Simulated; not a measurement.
Single-point calculation of SnSb

The run: single-point calculation of SnSb (Fm-3m, 2 atoms in the cell). Method and program: DFT, LDA, all-electron LAPW, no spin polarisation.

The structure derives from an entry of the Crystallography Open Database.

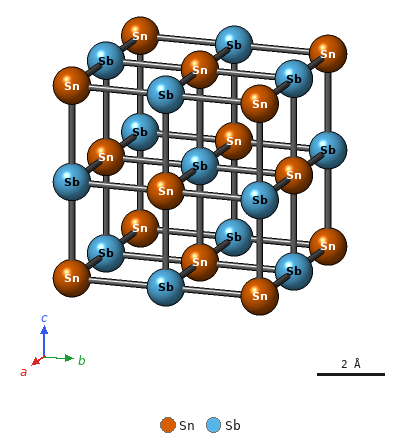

Figure 1. The structure (ball-and-stick view of the cell 4 times as large as that of the calculation, set on its symmetry axes, seen slightly off an axis). An atom can appear more than once, as a periodic image. Near neighbours in the periodic cell (some may lie outside the picture): Sn has 6 Sb at 3.02 Å; Sb has 6 Sn at 3.02 Å.

### Results in brief

| quantity | value |
| --- | --- |
| outcome | converged |
| space group (tolerance 0.01 Å) | Fm-3m (225) |
| electrons in bands (core shells apart) | 45 |
| free energy | −344164.5432 eV |
| Fermi energy | 13.260 eV |
| pressure | 0.14 GPa |
| largest force (length of the vector) | under 0.001 eV/Å |
| hardware | 1 thread of Intel Xeon @ 2.90GHz (Ice Lake), 32 GiB of memory available, shared host |
| wall time | 1.8 min |
| peak memory | 0.48 GiB |

Settings chosen away from the usual ones: scf.algorithm = "density_mixing", scf.mixing.algorithm = "msr1", scf.mixing.beta = 0.2, scf.occupations.width = null, scf.occupations.method = "tetrahedron_uncorrected". Warnings of the run: the optical spectrum is taken on partly filled bands.

### The input
```yaml
crystal:
  lattice:
    - [0.0, 3.02136174996, 3.02136174996]
    - [3.02136174996, 0.0, 3.02136174996]
    - [3.02136174996, 3.02136174996, 0.0]
  atoms:
    - { symbol: Sn, position: [0.0, 0.0, 0.0] }
    - { symbol: Sb, position: [0.5, 0.5, 0.5] }
kpoints:
  mp_grid: { grid: [10, 10, 10] }
scf:
  occupations: { method: tetrahedron_uncorrected }
  algorithm: density_mixing
  mixing: { algorithm: msr1, beta: 0.2 }
hamiltonian:
  xc: lda
  pseudopotentials: { kind: all_electron, lapw: { basis_error: 0.001 } }
output:
  forces: true
  stress: true
  eigenvalues: true
  eigenstates:
    nscf_kmesh: { grid: [16, 16, 16] }
    de_dk: true
    e_range: [-14, 14]
  optics:
    e_range: [0, 20]
    de: 0.2
    sigma: 0.1
    bands: { spectra_wanted_up_to: 20 }
    nscf_kmesh: { grid: [16, 16, 16] }
    drude_damping: 0.2
checkpoint:
  write: ck
  write_wavefunctions: false
```

Launched with:
```bash
dft run input.yaml --threads 1 --pin off --max-ram 3072MiB --backend cpu --events-out ev --progress --plain --runs-dir out
```

### Log
```
LAPW: plane waves up to 7.432 Å⁻¹, error target 1.0e-3 eV per atom; small_component_spin mean_spin; Sn in spheres of 1.516 Å, 22 of its electrons in bands, Dirac shells []; Sb in spheres of 1.505 Å, 23 of its electrons in bands, Dirac shells [] (how accurate: hamiltonian.pseudopotentials.lapw.basis_error, Limitations)
Engine: dft, x86_64-unknown-linux-gnu
Pseudopotentials: kind: all_electron
Pseudopotential: Sn, LAPW, valence charge 22, lapw/all_electron/scalar/gaussian/Sn, Koelling and Harmon's equation, gaussian nucleus
Pseudopotential: Sb, LAPW, valence charge 23, lapw/all_electron/scalar/gaussian/Sb, Koelling and Harmon's equation, gaussian nucleus
Functional definition: SPW92
  exchange = slater_x
  correlation = pw_c
davidson cushion auto → on  (no smearing: the cushion is to keep the highest requested band from converging to the state above it; pin scf.eigensolver.cushion to override)
Crystal: 2 atoms, lattice volume = 55.162 Å³
Basis set: ecut = 210.44184393807154 eV, 387 PW (Γ), exchange–correlation at level 2
Bands: 27, of which v1, the nominal top of the filled ones, is band 23 counted from 1 (22 counted from 0)
Symmetry: 48 space group operations
Space group: Fm-3m (ITA 225), of the structure as read, at distance tolerance 3.8e-5 Å
k-points: 47 of 1000
Non-local potential: Sn, projectors of the file, none
Non-local potential: Sb, projectors of the file, none
Initial density: superposition of atomic densities (chi_scale 0.1, normalization cell, long waves kept (reshape's long-wave potential 0.00 eV rms))
Initial wavefunctions: plane waves of lowest kinetic energy (no species holds an atomic orbital)
Functional: x = slater, c = lda
iter 1 solved again at ethr=2.04e-4 eV; its pass at ethr=1.00e-1 eV (dr2=9.18e-2 eV) is discarded
SCF iter   1: F=—  HF=-344164.580958 eV  |F-HF|=—  |Δ(HF+E_count)|=         —  Δρ=1.17e-2  dr2=9.24e-2  ethr=2.04e-4  ⟨swp⟩=3.0  Hψ=8403  notcnv=0
preconditioner: auto → Kerker (q_TF=auto, 2.637 Å⁻¹)  [metal: no gap  n_scr=14 (ndim 8)  ℏωp=21.8 eV  f_vac=0.002]
SCF iter   2: F=—  HF=-344164.563375 eV  |F-HF|=—  |Δ(HF+E_count)|=   1.76e-2  Δρ=1.01e-2  dr2=7.01e-2  ethr=2.04e-4  ⟨swp⟩=2.0  Hψ=3973  notcnv=0
SCF iter   3: F=—  HF=-344164.545435 eV  |F-HF|=—  |Δ(HF+E_count)|=   1.79e-2  Δρ=4.45e-3  dr2=1.66e-2  ethr=1.56e-4  ⟨swp⟩=2.0  Hψ=3982  notcnv=0
SCF iter   4: F=—  HF=-344164.543698 eV  |F-HF|=—  |Δ(HF+E_count)|=   1.74e-3  Δρ=1.55e-3  dr2=2.54e-3  ethr=3.69e-5  ⟨swp⟩=2.0  Hψ=3982  notcnv=0
iter 5 solved again at ethr=4.06e-7 eV; its pass at ethr=5.65e-6 eV (dr2=1.83e-4 eV) is discarded
SCF iter   5: F=—  HF=-344164.543216 eV  |F-HF|=—  |Δ(HF+E_count)|=   4.82e-4  Δρ=4.74e-4  dr2=1.83e-4  ethr=4.06e-7  ⟨swp⟩=2.0  Hψ=6802  notcnv=0
SCF iter   6: F=—  HF=-344164.543181 eV  |F-HF|=—  |Δ(HF+E_count)|=   3.50e-5  Δρ=2.83e-4  dr2=4.86e-5  ethr=4.06e-7  ⟨swp⟩=2.0  Hψ=3983  notcnv=0
SCF iter   7: F=—  HF=-344164.543182 eV  |F-HF|=—  |Δ(HF+E_count)|=   1.10e-6  Δρ=8.76e-5  dr2=5.46e-6  ethr=1.08e-7  ⟨swp⟩=3.0  Hψ=4036  notcnv=0
SCF iter   8: F=—  HF=-344164.543183 eV  |F-HF|=—  |Δ(HF+E_count)|=   6.27e-7  Δρ=2.14e-5  dr2=4.18e-7  ethr=1.21e-8  ⟨swp⟩=3.0  Hψ=4037  notcnv=0
SCF iter   9: F=—  HF=-344164.543183 eV  |F-HF|=—  |Δ(HF+E_count)|=   4.53e-8  Δρ=7.15e-6  dr2=4.51e-8  ethr=9.28e-10  ⟨swp⟩=2.0  Hψ=3982  notcnv=0
SCF iter  10: F=—  HF=-344164.543183 eV  |F-HF|=—  |Δ(HF+E_count)|=   3.09e-9  Δρ=2.15e-6  dr2=5.82e-9  ethr=1.00e-10  ⟨swp⟩=2.6  Hψ=4012  notcnv=0
SCF iter  11: F=—  HF=-344164.543183 eV  |F-HF|=—  |Δ(HF+E_count)|=   2.68e-9  Δρ=6.70e-7  dr2=2.62e-10  ethr=1.29e-11  ⟨swp⟩=3.0  Hψ=4049  notcnv=0
SCF iter  12: F=—  HF=-344164.543183 eV  |F-HF|=—  |Δ(HF+E_count)|=  1.16e-10  Δρ=2.49e-7  dr2=4.80e-11  ethr=2.49e-12 (applied; sched 1.00e-12)  ⟨swp⟩=2.0  Hψ=3982  notcnv=0
SCF iter  13: F=-344164.543183 eV  HF=-344164.543183 eV  |F-HF|=0.00e0  |Δ(HF+E_count)|=  5.82e-11  Δρ=6.22e-8  dr2=3.29e-12  ethr=2.49e-12 (applied; sched 1.00e-12)  ⟨swp⟩=2.0  Hψ=3982  notcnv=0
SCF 1 converged in 13 iterations: F = -344164.543183 eV  dr2 = 3.29e-12
```

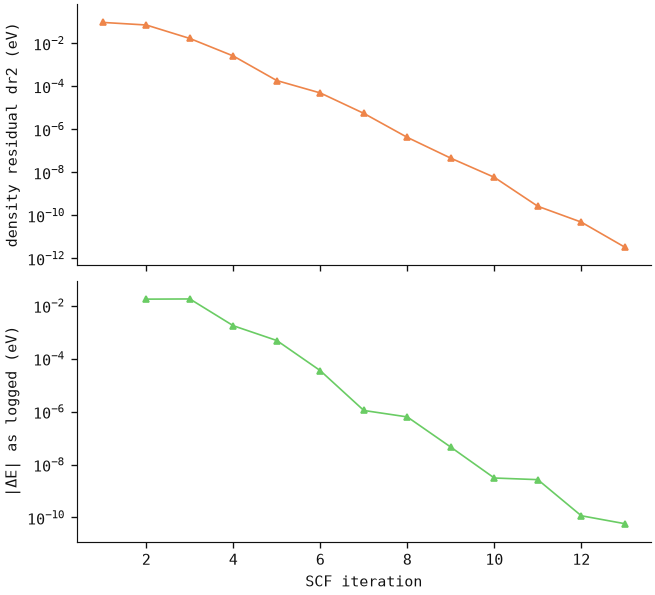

Figure 2. Convergence of the self-consistent field: density residual dr2 and size of the energy change against the SCF iteration. The residual falls at every step.

```
NSCF: frozen V_eff on 145 k-points
the basis was enlarged: its passes take 2.9 MiB over the memory plan, 1 of 1 planned eigensolver slots
NSCF: frozen V_eff on 145 k-points
SCF converged after 13 iterations
Free energy (F): -344164.543183 eV
Harris-Foulkes:  -344164.543183 eV  (|F-HF|=0.00e0)
Internal energy: -344164.543179 eV  (E = F + TS)
E sigma→0 (E₀):  -344164.543183 eV
Entropy (-TS):   -0.000004 eV (-0.002 meV/atom)
Fermi energy:    13.259622 eV
--- Per-component energies (eV) ---
  E_band       = -1580.485799
  E_kinetic    = 362250.525612
  E_xc         = -8845.352607
  E_electrostatic = -697569.716184  (all electrons and nuclei)
  E_smearing   = -0.000004  (= −TS)
  E_closure    = 0.000000  (closes the sum)
  E_atoms      = -344155.325051  (free atoms, spherical and without spin; not in F)
  Σ components = -344164.543183   (vs F -344164.543183, Δ=0.00e0)
  Basis errors (estimates in eV, not in F): energy 3.1e-4 per atom: plane waves 3.1e-4 (1.6e-4 summed), levels above the bands 0.0e0, relativity 2.7e-9, radial functions 7.8e-6, core shells 3.3e-9; eigenvalues (radial functions only) 1.3e-6; not estimated: angular momenta, meshes, grids; target (lapw.basis_error) 1.0e-3; muffin-tin radii Sn 1.516 Å, Sb 1.505 Å
--- Forces (eV/Å), atoms counted from 1 ---
  atom   1  Sn    -0.00000000    -0.00000000     0.00000000
  atom   2  Sb     0.00000000    -0.00000000     0.00000000
  max |Σ_I F_I| component: 3.71e-30 eV/Å
--- Stress (GPa, compression-positive) ---
        0.140482      -0.000000       0.000000
       -0.000000       0.140482       0.000000
        0.000000       0.000000       0.140482
  P = ⅓ Tr σ = 0.1405 GPa (1.405 kbar)
--- Band table (eV; the first three rows and the last of 47) ---
  k-point 0: bands = ["-130.1713", "-115.7137", "-83.2977", "-83.2977", "-83.2977", "-71.6329", "-71.6329", "-71.6329", "-15.3651", "-15.3651", "-15.3474", "-15.3474", "-15.3474", "-8.0828", "-8.0828", "-8.0697", "-8.0697", "-8.0697", "1.2189", "10.9972", "12.4674", "12.4674", "12.4674", "17.9411", "17.9411", "17.9411", "18.8172"]
  k-point 1: bands = ["-130.1713", "-115.7137", "-83.2977", "-83.2977", "-83.2977", "-71.6329", "-71.6329", "-71.6329", "-15.3647", "-15.3647", "-15.3472", "-15.3470", "-15.3470", "-8.0843", "-8.0843", "-8.0696", "-8.0689", "-8.0689", "1.3364", "10.0432", "12.4839", "12.4839", "13.1612", "17.3756", "17.3756", "17.5104", "18.6200"]
  k-point 2: bands = ["-130.1713", "-115.7137", "-83.2977", "-83.2977", "-83.2977", "-71.6330", "-71.6329", "-71.6329", "-15.3639", "-15.3639", "-15.3467", "-15.3460", "-15.3460", "-8.0884", "-8.0884", "-8.0694", "-8.0665", "-8.0665", "1.6862", "8.5414", "12.5511", "12.5511", "13.8738", "16.3374", "16.3374", "16.6944", "18.8528"]
  k-point 46: bands = ["-130.1713", "-115.7137", "-83.2977", "-83.2977", "-83.2977", "-71.6330", "-71.6330", "-71.6330", "-15.3654", "-15.3611", "-15.3463", "-15.3433", "-15.3400", "-8.1101", "-8.0874", "-8.0688", "-8.0613", "-8.0522", "4.3003", "6.2312", "8.5220", "9.1961", "13.4343", "16.0674", "18.0308", "20.1291", "21.0284"]
--- Fermi surface from the table of eigenstates, both spin states counted (twice the sheets' area in a run without spin) ---
  How far the three rows differ hints at the mesh's error and does not bound it.
  reading                E - E_F (eV)   area (Å⁻²)  resistivity times mean free path along x, y, z (Ω·m²), under one mean free path over the surface
  by tetrahedra               -0.0006       32.987  9.2676e-16  9.2676e-16  9.2676e-16
  by the states' slopes        0.0023       34.526  8.8547e-16  8.8547e-16  8.8547e-16
  on every second point       -0.0247       34.849  8.7726e-16  8.7726e-16  8.7726e-16
```
